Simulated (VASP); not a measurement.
# CuI: electron bands, by element

CuI (space group F4̄3m, No. 216), a = 6.032 Å. Computed with PBE in VASP (a plane-wave cutoff of 350 eV and 6 × 6 × 6 k-points). The size of the dots shows how much of each state lies on each element, as shares of the weight projected on atoms.

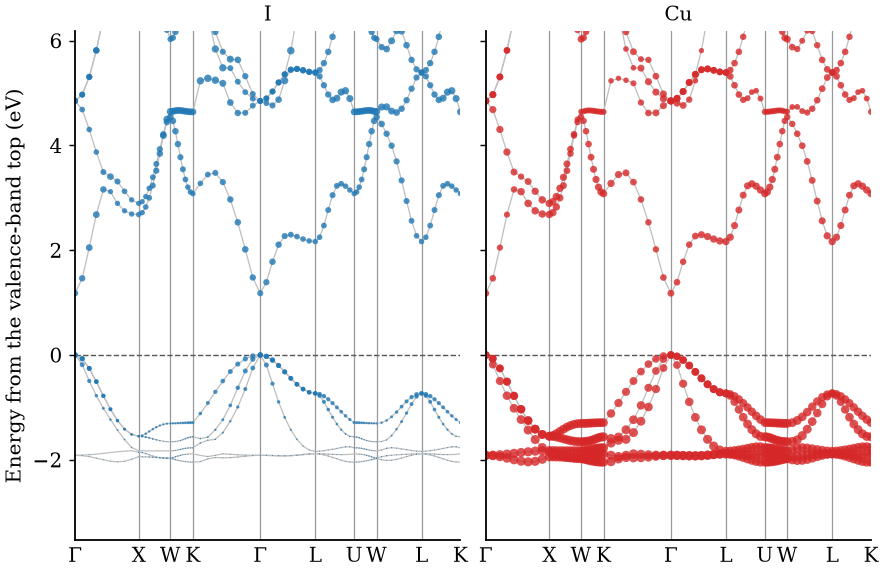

At the valence-band top, at Γ, 67 % of the weight lies on Cu and 33 % on I. At the conduction-band bottom, at Γ, 56 % of the weight lies on Cu and 44 % on I. Both band edges lie at Γ on this path. The gap is 1.18 eV and direct on this path, to within 0.01 eV. Gaps from PBE tend to fall short of measured ones, often by a third or more. The run leaves out spin–orbit coupling, which for I splits and shifts bands noticeably.

Measured cost: 9.8 s on 4 MPI ranks of Intel Xeon 6975P-C (Granite Rapids), shared host (VASP, SCF and bands, PBE, CuI, 2 atoms, k-mesh 6×6×6, cutoff 350 eV).
